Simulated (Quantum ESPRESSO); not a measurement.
# Counting the atoms in a cell of HfRu

HfRu, cubic, space group Pm3̄m (No. 221); a = 3.208 Å. Cell and atoms were relaxed with PBEsol in Quantum ESPRESSO.

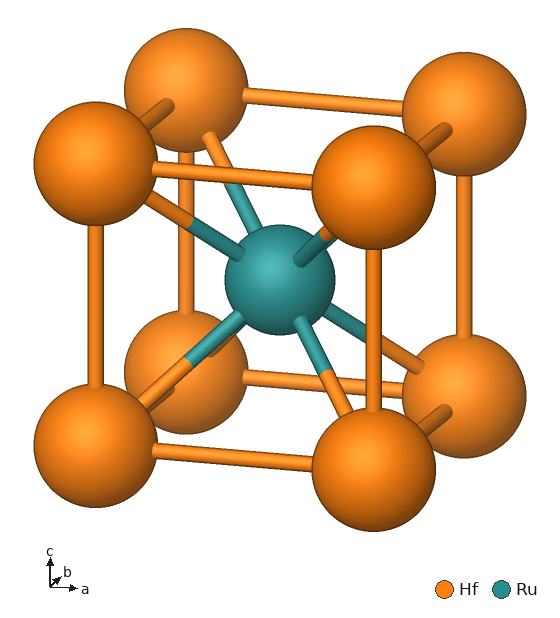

An atom on a face belongs half to this cell, one on an edge a quarter and one at a corner an eighth, since the neighbouring cells share it. That gives:

```
element        place  drawn  share of each  atoms
     Hf  at a corner      8            1/8      1
     Ru       inside      1              1      1
```

So the cell holds 1 Hf and 1 Ru, which is one formula unit of HfRu.

Its volume is 33.02 Å³ and the atoms in it weigh 279.56 u, so the density is 279.56 × 1.6605 / 33.02 = 14.06 g/cm³.

Cost of the run (Quantum ESPRESSO's pw.x, cell relaxation, PBEsol, HfRu, 2 atoms, k-mesh 10×10×10, cutoff 1142.9 eV): 66 s of wall time on 4 MPI ranks of Arm Neoverse N1, shared host.

[This study's Quantum ESPRESSO runs used version 7.5.]
